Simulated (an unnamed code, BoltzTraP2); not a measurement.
# Strain and the band edges of MoSe2

Wanted: volume and shear deformation potentials of MoSe2, with elastic constants from the same runs.

Program: the unnamed code. Level of theory: DFT PBE, scalar-relativistic, plane waves, PAW. Results are calculated unless marked as measured.

**Measured values to reproduce.**

For MoSe2, 2H (commercial single crystal, 300 K), “Raman Scattering with infrared excitation resonant with MoSe2 indirect band gap” (2022, arxiv:2208.02505) gives, by FTIR transmission, Tauc procedure: band gap (indirect gap from Tauc analysis of absorbance) 1.16 ± 0.02 eV [Tauc extrapolation of absorbance; indirect phonon-assisted edge, differs from the PL …].

The database entry behind the starting cell has ideal inner coordinates that were not refined, so it need not match the best structure at ambient conditions.

**1. Starting point**

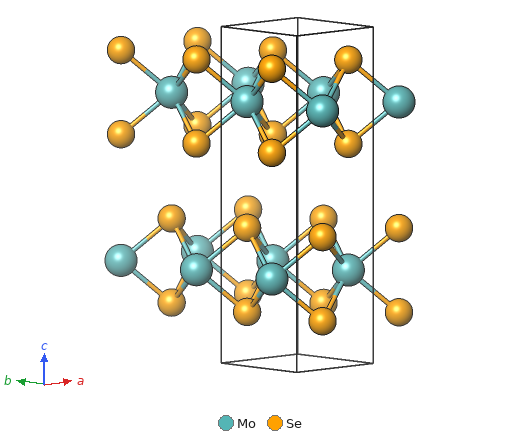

The cell as given, from a free direction (molybdenum teal, selenium orange). 2×3×1 cells are drawn.

**2. Run at the given cell**

The cell keeps its given size, so that the results do not carry the functional's error in volume. The ions relax in it.

The input, input.yaml:

```yaml
crystal:
  lattice:
    - [3.288, 0.0, 0.0]
    - [-1.644, 2.847492, 0.0]
    - [0.0, 0.0, 12.9]
  atoms:
    - { symbol: Mo, position: [0.333333, 0.666667, 0.25] }
    - { symbol: Mo, position: [0.666667, 0.333333, 0.75] }
    - { symbol: Se, position: [0.333333, 0.666667, 0.625] }
    - { symbol: Se, position: [0.666667, 0.333333, 0.125] }
    - { symbol: Se, position: [0.333333, 0.666667, 0.875] }
    - { symbol: Se, position: [0.666667, 0.333333, 0.375] }
kpoints:
  mp_grid: { grid: [9, 9, 2] }
hamiltonian:
  xc: pbe
scf:
  occupations: { method: gaussian, width: 0.02 }
output:
  forces: true
  stress: true
  eigenvalues: true
  populations: true
relax:
  adjacent_minimum: "off"
  f_tol: 0.001
  max_steps: 60
```

Run with:

```bash
> dft run input.yaml --threads 4 --pin off --max-ram 9216MiB --backend cpu --events-out ev --progress --plain --runs-dir out
```

Numbers of over 12 decimals in the logs are rounded to 6 here.

Output:

```text
[...]
- { symbol: Se, position: [0.666667, 0.333333, 0.120334] }
    - { symbol: Se, position: [0.333333, 0.666667, 0.879666] }
    - { symbol: Se, position: [0.666667, 0.333333, 0.379666] }
--- Löwdin populations: 6 sites ---
  site symbol       q [e]
     0     Mo     13.7648
     1     Mo     13.7648
     2     Se     16.0339
     3     Se     16.0339
     4     Se     16.0339
     5     Se     16.0339
  spilling = 0.003638 (of n_electrons = 92.000000)
[key lines of the parts left out:]
SCF converged after 2 iterations
Free energy (F): -31792.348681 eV
Fermi energy:    12.917181 eV
P = ⅓ Tr σ = 2.9300 GPa (29.300 kbar)
```

The job ended after 10 s (4 threads of Arm Neoverse V2, shared host; peak memory 0.62 GiB; 40 s of CPU time).

Relaxation path:

```csv
step,energy less that of the first step (eV),largest force component (eV/Å)
1,0.0000,1.1024
2,-0.0052,0.9757
3,-0.1294,0.0088
4,-0.1294,0.0089
5,-0.1294,0.0004
6,-0.1294,0.0004
```

The run keeps the 24 symmetry operations that it works with, so distortions that break them were not tested.

The atoms that moved most (Å):

```csv
atom,dx,dy,dz,length
Se5,0.000,0.000,0.060,0.060
Se3,0.000,0.000,-0.060,0.060
Se4,0.000,0.000,-0.060,0.060
Se6,0.000,0.000,0.060,0.060
```

This step gave:

| Item | Value |
| --- | --- |
| free energy | -31792.3487 eV |
| pressure | 2.930 GPa |
| energy per atom | -5298.7248 eV |
| volume per atom | 20.13 Å³ |
| VBM k | 0, 0, 0 |
| CBM k | 0.1111, 0.2222, 0 |
| gap on the ground-state mesh | 0.9140 eV |
| direct gap on the ground-state mesh | 1.442 eV |

The relaxation ends 22 meV an atom lower, with a largest force component of 3.9e-4 eV/Å.

**3. Effective masses**

Central differences along 13 directions give the curvature at each extremum. Two step lengths are used, which the caption names.

The input, input.yaml:

```yaml
crystal:
  lattice:
    - [3.2880002727, 0.0, 0.0]
    - [-1.6440001364, 2.8474917638, 0.0]
    - [0.0, 0.0, 12.9]
  atoms:
    - { symbol: Mo, position: [0.3333333333, 0.6666666667, 0.25] }
    - { symbol: Mo, position: [0.6666666667, 0.3333333333, 0.75] }
    - { symbol: Se, position: [0.3333333333, 0.6666666667, 0.6203337888] }
    - { symbol: Se, position: [0.6666666667, 0.3333333333, 0.1203337888] }
    - { symbol: Se, position: [0.3333333333, 0.6666666667, 0.8796662112] }
    - { symbol: Se, position: [0.6666666667, 0.3333333333, 0.3796662112] }
kpoints:
  mp_grid: { grid: [9, 9, 2] }
hamiltonian:
  xc: pbe
scf:
  occupations: { method: gaussian, width: 0.01 }
  n_extra_bands: 12
output:
  eigenvalues: true
  eigenstates:
    kpoints:
      - [0.183662871, 0.183662871, 0.0]
      - [0.187849283, 0.181569665, 0.0]
      - [0.183662871, 0.18728841, 0.0]
      - [0.183662871, 0.183662871, 0.01642479]
      - [0.186623111, 0.184746394, 0.0]
      - [0.186623111, 0.179619107, 0.0]
      - [0.186623111, 0.182182751, 0.01161408]
      - [0.186623111, 0.182182751, -0.01161408]
      [... 204 more points cut here ...]
checkpoint:
  read: start.run
  write: ck
  compress: false
  write_wavefunctions: false
  write_every: 100000
```

Output:

```text
Warning: checkpoint.read: basis.xc_grid differs: saved 2, current 1 (points along each axis for each point of the dense box; where the key is left out runs that use forces, runs that use the stress, dielectric runs by a finite field, finite-displacement phonons, runs of phonons.displacement_patterns under a GGA or a meta-GGA, phonons by method: dfpt, dielectric runs by the response, runs on support functions, runs on [...]
[...]
--- Band table (eV; the first three rows and the last of 24) ---
  k-point 0: bands = [... 42 lower, 11.0020, 11.3533, 11.6987, 12.4607, 14.9480, 14.9480, 15.0222, 15.0222, ... 8 higher]
  k-point 1: bands = [... 42 lower, 10.9765, 10.9765, 12.2859, 12.2859, 14.9656, 14.9656, 14.9656, 14.9656, ... 8 higher]
  k-point 2: bands = [... 42 lower, 10.9672, 11.3881, 11.8586, 12.1705, 14.5484, 14.5940, 14.6999, 14.7902, ... 8 higher]
  k-point 23: bands = [... 42 lower, 9.8917, 9.8917, 12.0718, 12.0718, 13.6395, 13.6395, 14.5733, 14.5733, ... 8 higher]
[key lines of the parts left out:]
SCF converged after 2 iterations
Free energy (F): -31792.348669 eV
Fermi energy:    12.917583 eV
```

Wall time 13 s (4 threads); peak memory 0.96 GiB.

This step gave:

| Quantity | Value |
| --- | --- |
| gap | 0.8065 eV |
| least direct gap at the extrema | 1.442 eV |

Principal masses from central differences at 0.008 and 0.03 1/Å; none where several bands meet, where no mass tensor could be fitted or where the gap at the point is too small for a parabola. Band extrema:

```csv
band,point,k1,k2,k3,valleys in the zone,degeneracy,E - E_VBM (eV),direct gap there (eV),m1 (m_e),m2 (m_e),m3 (m_e),DOS mass of one valley (m_e),conductivity mass (m_e),non-parabolicity (1/eV)
conduction,Γ-K 0.55,0.1837,0.1837,0,6,1,0.8065,1.838,0.482,0.495,0.703,0.552,0.544,-
conduction,K,0.3333,0.3333,0,2,2,1.174,1.442,-,-,-,-,-,-
valence,Γ,0,0,0,1,1,0,2.487,0.811,0.811,1.47,0.988,0.953,-
valence,K,0.3333,0.3333,0,2,1,-0.2678,1.442,0.641,0.641,1.26,0.804,0.767,-
```

The refined gap is 0.806 eV, 108 meV under the value on the ground-state mesh, which misses an extremum.

**4. Strained cell: uniform, +0.5 %**

Uniform scaling of the cell gives the volume potentials and the stiffness against it.

The cell differs from the one that the last finished run ended in (a 3.288 → 3.304 Å, b 3.288 → 3.304 Å, c 12.900 → 12.964 Å).

The input, input.yaml:

```yaml
crystal:
  lattice:
    - [3.3044402741, 0.0, 0.0]
    - [-1.652220137, 2.8617292226, 0.0]
    - [0.0, 0.0, 12.9645]
  atoms:
    - { symbol: Mo, position: [0.3333333333, 0.6666666667, 0.25] }
    - { symbol: Mo, position: [0.6666666667, 0.3333333333, 0.75] }
    - { symbol: Se, position: [0.3333333333, 0.6666666667, 0.6203337888] }
    - { symbol: Se, position: [0.6666666667, 0.3333333333, 0.1203337888] }
    - { symbol: Se, position: [0.3333333333, 0.6666666667, 0.8796662112] }
    - { symbol: Se, position: [0.6666666667, 0.3333333333, 0.3796662112] }
kpoints:
  mp_grid: { grid: [9, 9, 2] }
hamiltonian:
  xc: pbe
scf:
  occupations: { method: gaussian, width: 0.01 }
  n_extra_bands: 9
output:
  forces: true
  stress: true
  eigenvalues: true
  eigenstates:
    kpoints:
      - [-0.367325742, 0.183662871, 0.0]
      - [-0.183662871, -0.183662871, 0.0]
      - [-0.183662871, 0.367325742, 0.0]
      - [0.333333333, 0.333333333, 0.0]
      - [0.0, 0.0, 0.0]
  write_potential: true
  volumetric_format: npy
relax:
  adjacent_minimum: "off"
  f_tol: 0.002
  max_steps: 30
```

Output:

```text
[...]
Crystal: 6 atoms, lattice volume = 122.598 Å³
Basis set: ecut = 420 eV, 2443 PW (Γ), exchange–correlation on 48×48×180 points (8 copies of the dense FFT grid, shifted against one another)
Bands: 55, of which v1, the nominal top of the filled ones, is band 46 counted from 1 (45 counted from 0)
Symmetry: 24 space group operations
[...]
F+E_penalty+E_count = -31792.37654739 eV   max|allowed force component| = 6.382e-6 eV/Å
  atoms:
    - { symbol: Mo, position: [0.333333, 0.666667, 0.250000] }
    - { symbol: Mo, position: [0.666667, 0.333333, 0.750000] }
    - { symbol: Se, position: [0.333333, 0.666667, 0.621347] }
    - { symbol: Se, position: [0.666667, 0.333333, 0.121347] }
    - { symbol: Se, position: [0.333333, 0.666667, 0.878653] }
    - { symbol: Se, position: [0.666667, 0.333333, 0.378653] }
[key lines of the parts left out:]
SCF converged after 4 iterations
Free energy (F): -31792.376547 eV
Fermi energy:    12.676079 eV
P = ⅓ Tr σ = 1.9845 GPa (19.845 kbar)
```

Run time: 9.8 s. Hardware: 4 threads; peak memory 0.61 GiB; 37 s of CPU time.

Relaxation path:

```csv
step,energy less that of the first step (eV),largest force component (eV/Å)
1,0.0000,0.2174
2,0.0039,0.2888
3,-0.0057,0.0037
4,-0.0057,0.0023
5,-0.0057,0.0000
```

Relaxation step 2 was tried and not accepted.

Forces are held to the 24 operations that the run works with; a distortion that breaks them can't arise in this run.

The atoms that moved most (Å):

```csv
atom,dx,dy,dz,length
Se3,0.000,0.000,0.013,0.013
Se4,0.000,0.000,0.013,0.013
Se6,0.000,0.000,-0.013,0.013
Se5,0.000,0.000,-0.013,0.013
```

Final coordinates:

```
Mo Se
1.0
     3.30444    0.00000    0.00000
    -1.65222    2.86173    0.00000
     0.00000    0.00000   12.96450
Mo Se
2 4
Direct
  0.33333 0.66667 0.25000
  0.66667 0.33333 0.75000
  0.33333 0.66667 0.62135
  0.66667 0.33333 0.12135
  0.33333 0.66667 0.87865
  0.66667 0.33333 0.37865
```

From the run's Fermi level; bands 1 to 46 are filled. Levels at the listed points:

```csv
k1,k2,k3,band 44 (eV),band 45 (eV),band 46 (eV),band 47 (eV),band 48 (eV),band 49 (eV)
-0.3673,0.1837,0,-1.942,-1.563,-1.52,0.3642,1.198,1.26
-0.1837,-0.1837,0,-1.942,-1.563,-1.52,0.3642,1.198,1.26
-0.1837,0.3673,0,-1.942,-1.563,-1.52,0.3642,1.198,1.26
0.3333,0.3333,0,-2.829,-0.9474,-0.7548,0.6454,0.6454,1.203
0,0,0,-1.518,-1.249,-0.4648,1.975,1.975,2.042
```

The pressure is 1.98 GPa.

**5. Strained cell: uniform, -0.5 %**

The opposite sign, so that central differences cancel the even orders.

The cell differs from the one that the last finished run ended in (a 3.304 → 3.272 Å, b 3.304 → 3.272 Å, c 12.964 → 12.835 Å).

Edit input.yaml of step 4 so:

```diff
@@ -2,5 +2,5 @@
   lattice:
-    - [3.3044402741, 0.0, 0.0]
-    - [-1.652220137, 2.8617292226, 0.0]
-    - [0.0, 0.0, 12.9645]
+    - [3.2715602714, 0.0, 0.0]
+    - [-1.6357801357, 2.833254305, 0.0]
+    - [0.0, 0.0, 12.8355]
   atoms:
```

Output:

```text
[...]
Crystal: 6 atoms, lattice volume = 118.974 Å³
Basis set: ecut = 420 eV, 2347 PW (Γ), exchange–correlation on 48×48×180 points (8 copies of the dense FFT grid, shifted against one another)
Bands: 55, of which v1, the nominal top of the filled ones, is band 46 counted from 1 (45 counted from 0)
Symmetry: 24 space group operations
[...]
F+E_penalty+E_count = -31792.31004394 eV   max|allowed force component| = 3.307e-6 eV/Å
  atoms:
    - { symbol: Mo, position: [0.333333, 0.666667, 0.250000] }
    - { symbol: Mo, position: [0.666667, 0.333333, 0.750000] }
    - { symbol: Se, position: [0.333333, 0.666667, 0.619318] }
    - { symbol: Se, position: [0.666667, 0.333333, 0.119318] }
    - { symbol: Se, position: [0.333333, 0.666667, 0.880682] }
    - { symbol: Se, position: [0.666667, 0.333333, 0.380682] }
[key lines of the parts left out:]
SCF converged after 4 iterations
Free energy (F): -31792.310044 eV
Fermi energy:    13.164546 eV
P = ⅓ Tr σ = 3.9484 GPa (39.484 kbar)
```

It took 8.5 s on 4 threads; peak memory 0.6 GiB; 32 s of CPU time.

The steps of the relaxation:

```csv
step,energy less that of the first step (eV),largest force component (eV/Å)
1,0.0000,0.2276
2,0.0015,0.2497
3,-0.0059,0.0035
4,-0.0059,0.0000
```

Relaxation step 2 was tried and not accepted.

The run keeps the 24 symmetry operations that it works with, so distortions that break them were not tested.

The atoms that moved most (Å):

```csv
atom,dx,dy,dz,length
Se5,0.000,0.000,0.013,0.013
Se6,0.000,0.000,0.013,0.013
Se4,0.000,0.000,-0.013,0.013
Se3,0.000,0.000,-0.013,0.013
```

The relaxed structure:

```xyz
6
Lattice="3.2716 0.0000 0.0000 -1.6358 2.8333 0.0000 0.0000 0.0000 12.8355" Properties=species:S:1:pos:R:3 pbc="T T T"
Mo    0.0000    1.8888    3.2089
Mo    1.6358    0.9444    9.6266
Se    0.0000    1.8888    7.9493
Se    1.6358    0.9444    1.5315
Se    0.0000    1.8888   11.3040
Se    1.6358    0.9444    4.8862
```

From the run's Fermi level; bands 1 to 46 are filled. Levels at the listed points:

```csv
k1,k2,k3,band 44 (eV),band 45 (eV),band 46 (eV),band 47 (eV),band 48 (eV),band 49 (eV)
-0.3673,0.1837,0,-1.932,-1.533,-1.455,0.3341,1.281,1.316
-0.1837,-0.1837,0,-1.932,-1.533,-1.455,0.3341,1.281,1.316
-0.1837,0.3673,0,-1.932,-1.533,-1.455,0.3341,1.281,1.316
0.3333,0.3333,0,-2.831,-0.9242,-0.6953,0.7883,0.7883,1.126
0,0,0,-1.613,-1.187,-0.4483,2.086,2.086,2.168
```

The pressure is 3.95 GPa.

From the first step to the last the energy fell by 0.006 eV, and the largest move was 0.013 Å (Se5 and 3 other atoms alike).

**6. Strained cell: along x, +0.5 %**

A stretch along x gives the potentials and stresses for that axis.

The cell differs from the one that the last finished run ended in (a 3.272 → 3.304 Å, b 3.272 → 3.292 Å, c 12.835 → 12.900 Å).

Edit input.yaml of step 5 so:

```diff
@@ -2,5 +2,5 @@
   lattice:
-    - [3.2715602714, 0.0, 0.0]
-    - [-1.6357801357, 2.833254305, 0.0]
-    - [0.0, 0.0, 12.8355]
+    - [3.3044402741, 0.0, 0.0]
+    - [-1.652220137, 2.8474917638, 0.0]
+    - [0.0, 0.0, 12.9]
   atoms:
```

Output:

```text
[...]
Crystal: 6 atoms, lattice volume = 121.381 Å³
Basis set: ecut = 420 eV, 2411 PW (Γ), exchange–correlation on 48×48×180 points (8 copies of the dense FFT grid, shifted against one another)
Bands: 55, of which v1, the nominal top of the filled ones, is band 46 counted from 1 (45 counted from 0)
Symmetry: 8 space group operations
[...]
F+E_penalty+E_count = -31792.35791322 eV   max|allowed force component| = 1.448e-3 eV/Å
  atoms:
    - { symbol: Mo, position: [0.333476, 0.666952, 0.25] }
    - { symbol: Mo, position: [0.666524, 0.333048, 0.75] }
    - { symbol: Se, position: [0.332863, 0.665727, 0.620552] }
    - { symbol: Se, position: [0.667137, 0.334273, 0.120552] }
    - { symbol: Se, position: [0.332863, 0.665727, 0.879448] }
    - { symbol: Se, position: [0.667137, 0.334273, 0.379448] }
[key lines of the parts left out:]
SCF converged after 5 iterations
Free energy (F): -31792.357913 eV
Fermi energy:    12.842757 eV
P = ⅓ Tr σ = 2.5279 GPa (25.279 kbar)
```

Wall time 16 s (4 threads); peak memory 0.7 GiB.

No atom moved by 0.005 Å in the relaxation.

From the run's Fermi level; bands 1 to 46 are filled. Levels at the listed points:

```csv
k1,k2,k3,band 44 (eV),band 45 (eV),band 46 (eV),band 47 (eV),band 48 (eV),band 49 (eV)
-0.3673,0.1837,0,-1.954,-1.547,-1.493,0.3541,1.22,1.278
-0.1837,-0.1837,0,-1.944,-1.566,-1.515,0.3505,1.221,1.261
-0.1837,0.3673,0,-1.944,-1.566,-1.515,0.3505,1.221,1.261
0.3333,0.3333,0,-2.821,-0.9467,-0.7411,0.6769,0.6778,1.173
0,0,0,-1.544,-1.212,-0.4535,1.984,2.012,2.058
```

**7. Strained cell: along x, -0.5 %**

The same strain reversed: the difference of the two runs gives the linear term.

The cell differs from the one that the last finished run ended in (a 3.304 → 3.272 Å, b 3.292 → 3.284 Å, γ 120.1 → 119.9°).

Edit input.yaml of step 6 so:

```diff
@@ -2,4 +2,4 @@
   lattice:
-    - [3.3044402741, 0.0, 0.0]
-    - [-1.652220137, 2.8474917638, 0.0]
+    - [3.2715602714, 0.0, 0.0]
+    - [-1.6357801357, 2.8474917638, 0.0]
     - [0.0, 0.0, 12.9]
```

Output:

```text
[...]
Crystal: 6 atoms, lattice volume = 120.173 Å³
Basis set: ecut = 420 eV, 2387 PW (Γ), exchange–correlation on 48×48×180 points (8 copies of the dense FFT grid, shifted against one another)
Bands: 55, of which v1, the nominal top of the filled ones, is band 46 counted from 1 (45 counted from 0)
Symmetry: 8 space group operations
[...]
F+E_penalty+E_count = -31792.33595221 eV   max|allowed force component| = 1.846e-3 eV/Å
  atoms:
    - { symbol: Mo, position: [0.333242, 0.666483, 0.25] }
    - { symbol: Mo, position: [0.666758, 0.333517, 0.75] }
    - { symbol: Se, position: [0.333748, 0.667496, 0.620120] }
    - { symbol: Se, position: [0.666252, 0.332504, 0.120120] }
    - { symbol: Se, position: [0.333748, 0.667496, 0.879880] }
    - { symbol: Se, position: [0.666252, 0.332504, 0.379880] }
[key lines of the parts left out:]
SCF converged after 5 iterations
Free energy (F): -31792.335952 eV
Fermi energy:    12.990342 eV
P = ⅓ Tr σ = 3.3508 GPa (33.508 kbar)
```

Elapsed: 15 s, on 4 threads; peak memory 0.69 GiB; 58 s of CPU time.

No atom moved by 0.005 Å in the relaxation.

From the run's Fermi level; bands 1 to 46 are filled. Levels at the listed points:

```csv
k1,k2,k3,band 44 (eV),band 45 (eV),band 46 (eV),band 47 (eV),band 48 (eV),band 49 (eV)
-0.3673,0.1837,0,-1.935,-1.546,-1.481,0.3481,1.261,1.294
-0.1837,-0.1837,0,-1.937,-1.527,-1.458,0.3518,1.261,1.319
-0.1837,0.3673,0,-1.937,-1.527,-1.458,0.3518,1.261,1.319
0.3333,0.3333,0,-2.827,-0.92,-0.7055,0.7589,0.76,1.161
0,0,0,-1.582,-1.223,-0.4578,2.052,2.081,2.128
```

**8. Strained cell: along z, +0.5 %**

A stretch along z gives the potentials and stresses for that axis.

The cell differs from the one that the last finished run ended in (a 3.272 → 3.288 Å, c 12.900 → 12.964 Å; other edges change by under 0.2 %).

Edit input.yaml of step 7 so:

```diff
@@ -2,5 +2,5 @@
   lattice:
-    - [3.2715602714, 0.0, 0.0]
-    - [-1.6357801357, 2.8474917638, 0.0]
-    - [0.0, 0.0, 12.9]
+    - [3.2880002727, 0.0, 0.0]
+    - [-1.6440001364, 2.8474917638, 0.0]
+    - [0.0, 0.0, 12.9645]
   atoms:
```

Output:

```text
[...]
Crystal: 6 atoms, lattice volume = 121.381 Å³
Basis set: ecut = 420 eV, 2419 PW (Γ), exchange–correlation on 48×48×180 points (8 copies of the dense FFT grid, shifted against one another)
Bands: 55, of which v1, the nominal top of the filled ones, is band 46 counted from 1 (45 counted from 0)
Symmetry: 24 space group operations
[...]
F+E_penalty+E_count = -31792.35936853 eV   max|allowed force component| = 1.240e-3 eV/Å
  atoms:
    - { symbol: Mo, position: [0.333333, 0.666667, 0.250000] }
    - { symbol: Mo, position: [0.666667, 0.333333, 0.750000] }
    - { symbol: Se, position: [0.333333, 0.666667, 0.620927] }
    - { symbol: Se, position: [0.666667, 0.333333, 0.120927] }
    - { symbol: Se, position: [0.333333, 0.666667, 0.879073] }
    - { symbol: Se, position: [0.666667, 0.333333, 0.379073] }
[key lines of the parts left out:]
SCF converged after 4 iterations
Free energy (F): -31792.359369 eV
Fermi energy:    12.821940 eV
P = ⅓ Tr σ = 2.7898 GPa (27.898 kbar)
```

Elapsed: 8.2 s, on 4 threads; peak memory 0.61 GiB; 31 s of CPU time.

From the run's Fermi level; bands 1 to 46 are filled. Levels at the listed points:

```csv
k1,k2,k3,band 44 (eV),band 45 (eV),band 46 (eV),band 47 (eV),band 48 (eV),band 49 (eV)
-0.3673,0.1837,0,-1.935,-1.538,-1.479,0.3636,1.238,1.301
-0.1837,-0.1837,0,-1.935,-1.538,-1.479,0.3636,1.238,1.301
-0.1837,0.3673,0,-1.935,-1.538,-1.479,0.3636,1.238,1.301
0.3333,0.3333,0,-2.837,-0.9205,-0.7195,0.7267,0.7267,1.192
0,0,0,-1.555,-1.261,-0.4694,2.043,2.043,2.112
```

The relaxation ends 0.3 meV an atom lower, with a largest force component of 0.0012 eV/Å.

(Continued in part 2 of 2.)

[Launcher and loader lines and one remark on files are left out of these logs.]

[Logs are printed without paths, hosts, clocks, repeated set-up lines and the standing remarks that a program may print on its own settings, such as how far it seeks lower states.]

[Hosts, paths, dates, database ids (printed as entryN), source tags and the programs' standing remarks are cut or masked in the printed files.]
